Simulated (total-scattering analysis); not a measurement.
# Coordination and bond angles in liquid RbBr

The sample is liquid RbBr at 1600 K, 2400 atoms in a periodic box. The method: classical molecular dynamics, Lennard-Jones and Coulomb ion parameters for SPC/E (Joung and Cheatham, J. Phys. Chem. B 112, 9020 (2008)), full charges. The density is 1.84 g/cm³. All curves are averages over 8.4 ps. How it was made: 2400 atoms placed at random at 2.89 g/cm³, melted at 1800 K for 8 ps, cooled at 200 K/ps. Whether it lies above its melting point isn't tested.

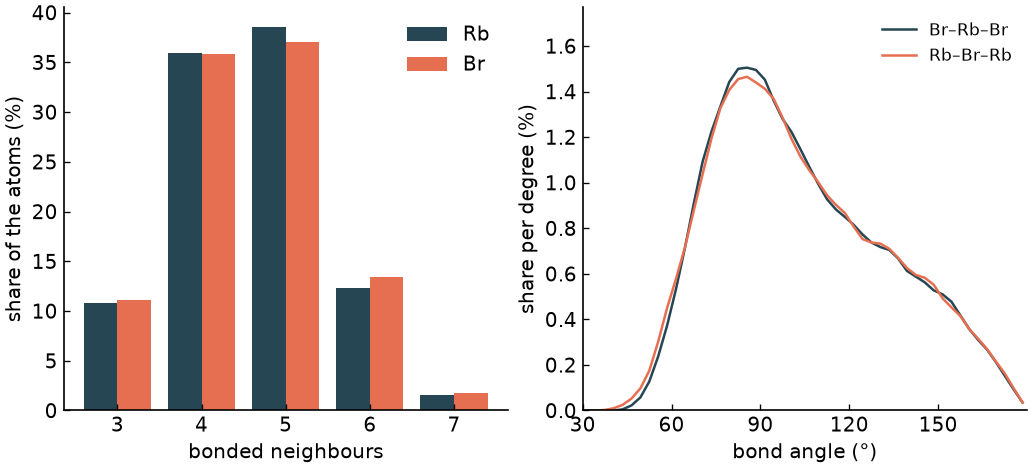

Two atoms count as bonded up to 5.16 Å for Rb–Br, the first minimum of their pair function; no other pairs are counted. Rb atoms have four or five neighbours about equally often (36 and 39 %; 4.57 on average). Br atoms have four or five neighbours about equally often (36 and 37 %; 4.57 on average). The Br–Rb–Br angle spreads widely and is most common between 74° and 100°. The Rb–Br–Rb angle spreads widely and is most common between 74° and 100°.

Values given without a source come from calculations.

Run time: 75 s on 1 thread of Arm Neoverse V2, shared host (LAMMPS, dynamics of 13173 steps in all, RbBr, 2400 atoms).
